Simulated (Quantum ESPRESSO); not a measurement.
# Spectral function of monolayer AsP

A single sheet of AsP, cut from the crystal (space group C2/m), with relaxed atoms (a = 3.534 Å and b = 4.118 Å in the plane). On the left, the states along lines of the zone; on the right, cuts at fixed wave vector, each scaled to its own maximum. Taken from a PBEsol calculation by Quantum ESPRESSO (a plane-wave cutoff of 544 eV and 8 × 6 × 1 k-points). Zero is the Fermi level.

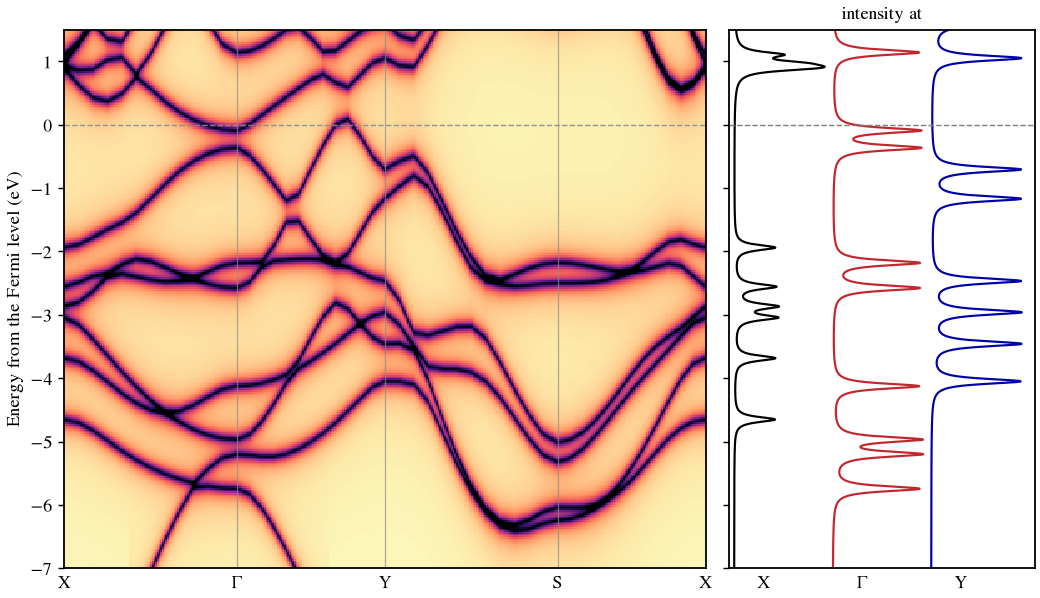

Bands cross the Fermi level on this path, so the sheet is a metal in this calculation. Read downwards, the filled peaks at X begin at −1.94, −2.56 and −2.87 eV.

For this picture levels are drawn 100 meV wide (full width at half height), and joined by number between the computed points, so a crossing can look like a narrow gap; dark means much weight. The map holds no matrix elements and no lifetime beyond the drawn width, so a measured spectrum would differ in brightness. Photoemission itself sees only the part below zero. Whether AsP takes this crystal structure at room conditions isn't tested here. Spin–orbit coupling is left out.

Wall times in the study that this comes from, which may hold more runs than are used here (Quantum ESPRESSO's pw.x, PBEsol, AsP, 4 atoms, cutoff 544.2 eV), all on 4 MPI ranks of Arm Neoverse V2, shared host:

| run | k-mesh | wall time |
| --- | --- | --- |
| SCF | 8×6×1 | 23 s |
| bands at fixed density | – | 53 s |

Each time is that of one step. Some steps read the files of earlier runs, which need not all be listed here.

[This study's Quantum ESPRESSO runs used version 7.5.]
